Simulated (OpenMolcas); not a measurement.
**Single-point calculation, with input and output: C$_{2}$H$_{8}$GaN (charge +1) (part 1 of 2)**

System: C$_{2}$H$_{8}$GaN, charge +1, multiplicity 2.
Method: PBE0/cc-pVDZ, UKS (OpenMolcas 26.06).

The geometry is that of the parent species in another charge or spin state. The geometry comes from this level: PBE0-D4/def2-TZVP.

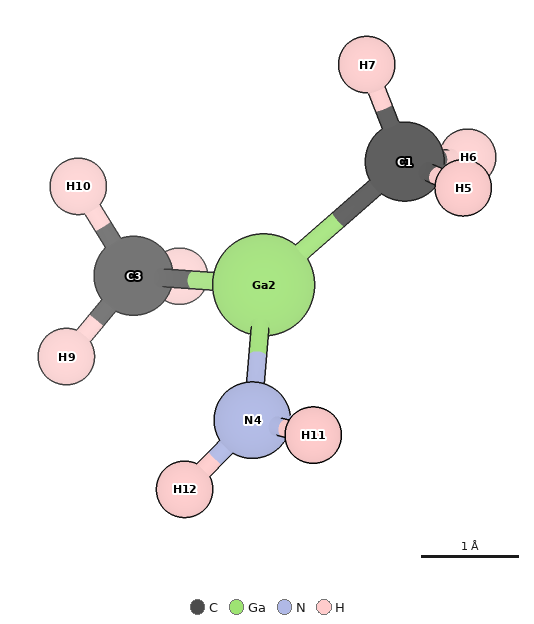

Fig. 1: The structure (ball-and-stick view, seen at a tilt; atoms are numbered from 1 in the order of the input). Sticks mark near contacts.

Results in brief:

- outcome: converged
- total energy: −2059.877363 hartree
- basis functions: 109
- ⟨S²⟩: 0.759
- hardware: 1 thread of AMD EPYC (Zen 3), 192 GiB of memory available, shared host
- wall time: 3.1 min
- peak memory: 0.64 GiB

The input:
```
* C2H8GaN Kohn-Sham DFT

&GATEWAY
  BasLib = $CurrDir
  Coord
  12
  angstrom
  C       -0.496600       1.795100      -0.383100
  Ga      -0.078800      -0.097900      -0.052000
  C        1.442300      -0.783000       0.989400
  N       -1.206800      -1.333200      -0.779100
  H       -1.389900       1.910300      -0.999000
  H       -0.659300       2.323300       0.559900
  H        0.336100       2.290100      -0.889200
  H        1.414300      -0.397200       2.011600
  H        1.443400      -1.873300       1.034100
  H        2.387700      -0.456700       0.548400
  H       -2.017200      -1.104900      -1.329400
  H       -1.098200      -2.328000      -0.677500
  Basis = cc-pVDZ
  Group = NoSym

&SEWARD
  GridInput
  Grid=UltraFine
  End of Grid

&SCF
  UHF
  Charge = 1
  Spin = 2
  KSDFT = PBE0
  Thresholds = 1e-10 1e-07 1e-07 1e-05
  PrOrbitals = 1 1
```

Run as:
```bash
export MOLCAS_MEM=1860
pymolcas calc.input > calc.log
```

Output:
```
--- Start Module: gateway ---

                                              &GATEWAY

                       available to each process: 1.9 GB of memory, 1 thread

 Basis Set     1 Label: C.CC-PVDZ
 Basis set is read from library:.
 basistype.tbl is not found

 Basis Set     2 Label: GA.CC-PVDZ
 Basis set is read from library:.
 basistype.tbl is not found

 Basis Set     3 Label: C.CC-PVDZ
 Basis set is read from library:.
 basistype.tbl is not found

 Basis Set     4 Label: N.CC-PVDZ
 Basis set is read from library:.
 basistype.tbl is not found

 Basis Set     5 Label: H.CC-PVDZ
 Basis set is read from library:.
 basistype.tbl is not found

++    Symmetry information:
      ---------------------

                    Character Table for C1

                             E
                    a        1  x, y, xy, Rz, z, xz, Ry, yz, Rx, I
--

++    Basis set information:
      ----------------------

      Basis set label: C.CC-PVDZ.........

      Electronic valence basis set:
      ------------------
      Associated Effective Charge   6.000000 au
      Associated Actual Charge      6.000000 au
      Nuclear Model: Point charge

      Shell  nPrim  nBasis  Cartesian Spherical Contaminant
         s       9       3        X
         p       4       2        X
         d       1       1                 X

      Basis set label: GA.CC-PVDZ.........

      Electronic valence basis set:
      ------------------
      Associated Effective Charge  31.000000 au
      Associated Actual Charge     31.000000 au
      Nuclear Model: Point charge

      Shell  nPrim  nBasis  Cartesian Spherical Contaminant
         s      14       5        X
         p      11       4        X
         d       6       2                 X

      Basis set label: C.CC-PVDZ.........

      Electronic valence basis set:
      ------------------
      Associated Effective Charge   6.000000 au
      Associated Actual Charge      6.000000 au
      Nuclear Model: Point charge

      Shell  nPrim  nBasis  Cartesian Spherical Contaminant
         s       9       3        X
         p       4       2        X
         d       1       1                 X

      Basis set label: N.CC-PVDZ.........

      Electronic valence basis set:
      ------------------
      Associated Effective Charge   7.000000 au
      Associated Actual Charge      7.000000 au
      Nuclear Model: Point charge

      Shell  nPrim  nBasis  Cartesian Spherical Contaminant
         s       9       3        X
         p       4       2        X
         d       1       1                 X

      Basis set label: H.CC-PVDZ.........

      Electronic valence basis set:
      ------------------
      Associated Effective Charge   1.000000 au
      Associated Actual Charge      1.000000 au
      Nuclear Model: Point charge

      Shell  nPrim  nBasis  Cartesian Spherical Contaminant
         s       4       2        X
         p       1       1        X
--

++    Molecular structure info:
      -------------------------

                    ************************************************
                    **** Cartesian Coordinates / bohr, angstrom ****
                    ************************************************

     Center  Label                x              y              z                     x              y              z
        1      C1              -0.938438       3.392247      -0.723954             -0.496600       1.795100      -0.383100
        2      GA2             -0.148910      -0.185004      -0.098266             -0.078800      -0.097900      -0.052000
        3      C3               2.725552      -1.479656       1.869695              1.442300      -0.783000       0.989400
        4      N4              -2.280521      -2.519383      -1.472286             -1.206800      -1.333200      -0.779100
        5      H5              -2.626530       3.609944      -1.887836             -1.389900       1.910300      -0.999000
        6      H6              -1.245896       4.390401       1.058058             -0.659300       2.323300       0.559900
        7      H7               0.635137       4.327662      -1.680344              0.336100       2.290100      -0.889200
        8      H8               2.672640      -0.750599       3.801373              1.414300      -0.397200       2.011600
        9      H9               2.727631      -3.540024       1.954166              1.443400      -1.873300       1.034100
       10      H10              4.512099      -0.863038       1.036326              2.387700      -0.456700       0.548400
       11      H11             -3.811956      -2.087958      -2.512202             -2.017200      -1.104900      -1.329400
       12      H12             -2.075297      -4.399282      -1.280289             -1.098200      -2.328000      -0.677500

                    ***************************************
                    *    InterNuclear Distances / bohr    *
                    ***************************************

               1 C1            2 GA2           3 C3            4 N4            5 H5            6 H6
    1 C1       0.000000
    2 GA2      3.716392        0.000000
    3 C3       6.624747        3.716386        0.000000
    4 N4       6.108073        3.446886        6.108244        0.000000
    5 H5       2.061958        4.872658        8.286607        6.153133        0.000000
    6 H6       2.065528        4.845079        7.133633        7.430895        3.345677        0.000000
    7 H7       2.065386        4.845808        7.120221        7.444889        3.346139        3.322810
    8 H8       7.119104        4.846465        2.065358        7.448079        8.914182        7.022150
    9 H9       8.286662        4.872691        2.062100        6.153362        9.723686        8.915355
   10 H10      7.135432        4.844795        2.065544        7.428075        8.917305        7.794460
   11 H11      6.441086        4.781864        7.893672        1.900748        5.853303        7.829467
   12 H12      7.893662        4.782080        6.441644        1.900790        8.051129        9.133143

               7 H7            8 H8            9 H9           10 H10          11 H11          12 H12
    7 H7       0.000000
    8 H8       7.745281        0.000000
    9 H9       8.915642        3.346056        0.000000
   10 H10      7.025276        3.322911        3.345596        0.000000
   11 H11      7.850401        9.148756        8.051281        9.131394        0.000000
   12 H12      9.146915        7.853603        5.853900        7.827229        3.142580        0.000000

                    *******************************************
                    *    InterNuclear Distances / angstrom    *
                    *******************************************

               1 C1            2 GA2           3 C3            4 N4            5 H5            6 H6
    1 C1       0.000000
    2 GA2      1.966630        0.000000
    3 C3       3.505665        1.966627        0.000000
    4 N4       3.232253        1.824013        3.232343        0.000000
    5 H5       1.091141        2.578499        4.385083        3.256098        0.000000
    6 H6       1.093030        2.563905        3.774956        3.932260        1.770456        0.000000
    7 H7       1.092955        2.564291        3.767859        3.939666        1.770700        1.758356
    8 H8       3.767268        2.564639        1.092940        3.941354        4.717182        3.715962
    9 H9       4.385113        2.578517        1.091216        3.256219        5.145553        4.717803
   10 H10      3.775908        2.563755        1.093039        3.930768        4.718834        4.124650
   11 H11      3.408476        2.530453        4.177151        1.005833        3.097435        4.143175
   12 H12      4.177146        2.530568        3.408771        1.005855        4.260474        4.833051

               7 H7            8 H8            9 H9           10 H10          11 H11          12 H12
    7 H7       0.000000
    8 H8       4.098626        0.000000
    9 H9       4.717955        1.770656        0.000000
   10 H10      3.717616        1.758409        1.770413        0.000000
   11 H11      4.154253        4.841313        4.260554        4.832126        0.000000
   12 H12      4.840339        4.155948        3.097750        4.141991        1.662982        0.000000

                    **************************************
                    *    Valence Bond Angles / degree    *
                    **************************************
                          Atom centers                 Phi
                      5 H5       1 C1       6 H6       108.31
                      5 H5       1 C1       7 H7       108.33
                      6 H6       1 C1       7 H7       107.10
                      8 H8       3 C3       9 H9       108.33
                      8 H8       3 C3      10 H10      107.11
                      9 H9       3 C3      10 H10      108.30
                     11 H11      4 N4      12 H12      111.51
--

            Nuclear Potential Energy            277.30899236 au

--- Stop Module: gateway /rc=_RC_ALL_IS_WELL_ ---

--- Start Module: seward ---

                                              &SEWARD

                       available to each process: 1.9 GB of memory, 1 thread

               SEWARD will generate:
                  Multipole Moment integrals up to order  2
                  Kinetic Energy integrals
                  Nuclear Attraction integrals (point charge)
                  One-Electron Hamiltonian integrals
                  Velocity integrals
                  Orbital angular momentum around ( -0.1736  -0.2121  -0.1143 )
                  Velocity quadrupole around ( -0.1736  -0.2121  -0.1143 )
                  Two-Electron Repulsion integrals

                   Integrals are discarded if absolute value <: 1.00E-14
                   Integral cutoff threshold is set to       <: 1.00E-16

            Nuclear Potential Energy            277.30899236 au

      Basis set specifications :
      Symmetry species         a
      Basis functions          109

--- Stop Module: seward /rc=_RC_ALL_IS_WELL_ ---
--- Module seward spent 6 seconds ---

--- Start Module: scf ---

                                                &SCF

                       available to each process: 1.9 GB of memory, 1 thread

++    Input section:
      --------------

      Header of the integral files:

      Cartesian coordinates in angstrom:
      -----------------------------------------------------
      No.  Label        X            Y            Z
      -----------------------------------------------------
       1   C1        -0.49660000   1.79510000  -0.38310000
       2   GA2       -0.07880000  -0.09790000  -0.05200000
       3   C3         1.44230000  -0.78300000   0.98940000
       4   N4        -1.20680000  -1.33320000  -0.77910000
       5   H5        -1.38990000   1.91030000  -0.99900000
       6   H6        -0.65930000   2.32330000   0.55990000
       7   H7         0.33610000   2.29010000  -0.88920000
       8   H8         1.41430000  -0.39720000   2.01160000
       9   H9         1.44340000  -1.87330000   1.03410000
      10   H10        2.38770000  -0.45670000   0.54840000
      11   H11       -2.01720000  -1.10490000  -1.32940000
      12   H12       -1.09820000  -2.32800000  -0.67750000
      -----------------------------------------------------
      Nuclear repulsion energy =  277.30899236
--

++    Orbital specifications:
      -----------------------

      Symmetry species               1
                                     a
      Frozen orbitals                0
      Start temperature = 0.500
      End temperature   = 0.010
      Temperature Factor= 0.460
      Deleted orbitals               0
      Total number of orbitals     109
      Number of basis functions    109
--

      Molecular charge                           1.000

      Numerical integration parameters
      --------------------------------
      Radial quadrature type:                         MHL
      Size of radial grid:                            99
      Lebedev angular grid:                           41
      Angular grid pruned with the crowding factor:  1.00E+10
                                 and fading factor:  1.00E+01
      Screening threshold for integral computation:   1.00E-11
      Radial quadrature accuracy:                     1.00E-25
      Maximum batch size:                             128
      AO values are stored on disk
      The same grid will be used for all iterations.

      DFT functional specifications
      -----------------------------
      Using Libxc version: 6.2.2
      Please cite the following reference:
      S. Lehtola, C. Steigemann, M. J.T. Oliveira, and M. A.L. Marques.,  SoftwareX 7, 1–5 (2018) doi:10.1016/j.softx.2017.11.002

      * PBEH (PBE0)

++    Optimization specifications:
      ----------------------------

      SCF Algorithm: Conventional USCF
      D(i)-D(i-1) density differences are used
      Number of density matrices in core                 5
      Maximum number of NDDO SCF iterations            400
      Maximum number of HF SCF iterations              400
      Threshold for SCF energy change             1.00E-10
      Threshold for density matrix                1.00E-07
      Threshold for Fock matrix                   1.00E-07
      Threshold for linear dependence             1.00E-09
      Threshold at which DIIS is turned on        1.50E-01
      Maximum depth in the DIIS procedure                5
      Maximum depth in the BFGS Hessian update          30
      Threshold at which QNR/C2DIIS is turned on  7.50E-02
      Threshold for Norm(delta) (QNR/C2DIIS)      1.00E-05
      All orbitals punched on: UHFORB
--

      Input vectors read from INPORB
      Orbital file label: *Guess orbitals

++ Convergence information
                               UHF PBE0       iterations: Energy and convergence statistics

Iter     Tot. PBE0       One-elec.       Two-elec.     Energy      Max Dij or  Max Fij      DNorm      TNorm      AccCon     Time
         Energy          Energy          Energy        Change      Delta Norm                                                in Sec.

 The total and one-electron energies are shifted by a value of      2000. a.u.

   1   -50.974792214 -1407.900085449  1079.616300872   0.00E+00    2.52E-01*   1.26E+01*    1.55E+01   3.16E+02   None         6.
   2   -52.865584030 -1509.195835916  1179.021259523  -1.89E+00*   2.87E-01*   3.65E-01*    3.77E+01   3.27E+02   EDIIS        4.
   3   -56.777363023 -1454.749853796  1120.663498410  -3.91E+00*   6.31E-01*   4.53E-01*    2.70E+01   3.21E+02   EDIIS        4.
   4   -54.013718579 -1487.823538239  1156.500827298   2.76E+00*   2.00E-01*   3.26E-01*    9.76E+00   3.24E+02   EDIIS        5.
   5   -59.704866791 -1484.296683722  1147.282824569  -5.69E+00*   4.82E-01*   1.25E-01*    6.05E+00   3.24E+02   EDIIS        4.
   6   -59.545271776 -1470.608973012  1133.754708874   1.60E-01*   9.41E-02*   1.50E-01*    6.22E+00   3.22E+02   EDIIS        4.
   7   -59.805216387 -1475.583395724  1138.469186975  -2.60E-01*   1.46E-01*   7.42E-02*    2.32E+00   3.23E+02   EDIIS        5.
   8   -59.677252958 -1478.914848942  1141.928603622   1.28E-01*   4.78E-02*   3.68E-02*    3.19E+00   3.23E+02   EDIIS        4.
   9   -59.869381299 -1477.991923963  1140.813550302  -1.92E-01*   1.65E-01*   4.64E-02*    1.32E+00   3.23E+02   EDIIS        4.
  10   -59.720644118 -1476.134128261  1139.104491781   1.49E-01*   9.14E-02*   7.17E-03*    3.03E+00   3.23E+02   EDIIS        4.
  11   -59.876134289 -1477.165878004  1139.980751353  -1.55E-01*   1.49E-02*   1.25E-02*    6.72E-01   3.23E+02   EDIIS        4.
  12   -59.876351188 -1477.669524457  1140.484180907  -2.17E-04*   5.04E-02*   6.23E-03*    2.27E-01   3.23E+02   EDIIS        5.

       Fermi aufbau procedure completed!
      nOcc(alpha)=   29
      nOcc(beta) =   28
```
